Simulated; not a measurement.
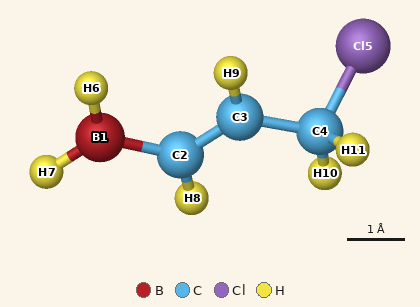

**Figure 1.** The structure (ball-and-stick view, seen at a tilt; atoms are numbered from 1 in the order of the input). Bond lengths as drawn: B–C 1.53 Å, B–H 1.20 Å, C–C 1.34 to 1.48 Å, C–Cl 1.79 Å and C–H 1.09 Å.

# Run report: C$_{3}$H$_{6}$BCl, single-point calculation

The run: single-point calculation of C$_{3}$H$_{6}$BCl. Method and program: RKS wB97X/cc-pVDZ.

The geometry comes from this level: PBE0-D4/def2-TZVP.

**Input file**
```yaml
crystal:
  periodic: [false, false, false]
  atoms:
    - {symbol: B, position_ang: [-0.873067, 1.385919, 1.414203]}
    - {symbol: C, position_ang: [-0.708538, 0.171915, 0.494327]}
    - {symbol: C, position_ang: [0.439324, -0.029665, -0.170067]}
    - {symbol: C, position_ang: [0.715000, -1.193477, -1.046916]}
    - {symbol: Cl, position_ang: [1.193361, -0.638672, -2.678985]}
    - {symbol: H, position_ang: [0.028030, 2.170551, 1.500112]}
    - {symbol: H, position_ang: [-1.871774, 1.565862, 2.047274]}
    - {symbol: H, position_ang: [-1.502742, -0.562209, 0.360807]}
    - {symbol: H, position_ang: [1.249796, 0.689672, -0.071482]}
    - {symbol: H, position_ang: [-0.157095, -1.835098, -1.160165]}
    - {symbol: H, position_ang: [1.553005, -1.781798, -0.668508]}
basis:
  gaussian: {orbitals: cc-pVDZ}
hamiltonian: {xc: {name: wB97X}}
```

Run on 4 threads of Arm Neoverse V2, 23 GiB of memory available, shared host.

Run as:
```bash
dft run in.yaml --threads 4 --pin off --events-out ev --progress --plain --max-ram 10444MiB
```

**What the program printed**
```
Functional definition: wB97X
  name "wB97X"
  cite "Chai & Head-Gordon, J. Chem. Phys. 128, 084106 (2008) doi:10.1063/1.2834918"
  cite "Becke, J. Chem. Phys. 107, 8554 (1997) doi:10.1063/1.475007"
  parameter omega = 0.3/bohr
  parameter cx = 0.157706
  parameter cx1 = 0.726479
  parameter cx2 = 1.04760
  parameter cx3 = -5.70635
  parameter cx4 = 13.2794
  parameter css1 = -4.33879
  parameter css2 = 18.2308
  parameter css3 = -31.7430
  parameter css4 = 17.2901
  parameter cos1 = 2.37031
  parameter cos2 = -11.3995
  parameter cos3 = 6.58405
  parameter cos4 = -3.78132
  # The coefficients of nought are those of the uniform gas.
  exchange = spin_sum(e_x_unif_sr(omega)*poly(b97_u_x, 1 - cx, cx1, cx2, cx3, cx4)) + cx*exact_x_sr(omega)
      + exact_x_lr(omega)
  correlation = spin_sum(e_c_pw_same_spin*poly(b97_u_same, 1, css1, css2, css3, css4))
      + integral(e_c_pw_opposite_spin*poly(b97_u_opposite, 1, cos1, cos2, cos3, cos4))
1311 factors; their error is unknown
322 factors; integrals over basis functions are off by at most 1.1e-5 eV
mean field evaluation 1: about -16404.0951 eV, gradient 2.6e1 eV
mean field evaluation 2: about -16405.2661 eV, gradient 1.6e1 eV
mean field evaluation 4: about -16405.9384 eV, gradient 1.3e0 eV
mean field evaluation 8: about -16405.9001 eV, gradient 2.4e-1 eV
mean field evaluation 16: about -16405.9003 eV, gradient 2.8e-5 eV
mean field -16405.90029210 eV, -602.9057154160 hartree, gradient 2.9e-5 eV, S^2 0.000000; 0 other end points of the search recorded, 0 dependent functions left out
reference -16405.90026244 eV, -602.9057143261 hartree; 23, 23 occupied and 81, 81 virtual orbitals, 1311 factors
Total energy: -16405.90026244 eV, -602.9057143261 hartree
```

**Results in brief**

- outcome: converged
- total energy: −16405.9003 eV
- SCF solution under orbital rotations: stable
- wall time: 2.1 s (CPU time 8.1 s)
- peak memory: 0.26 GiB
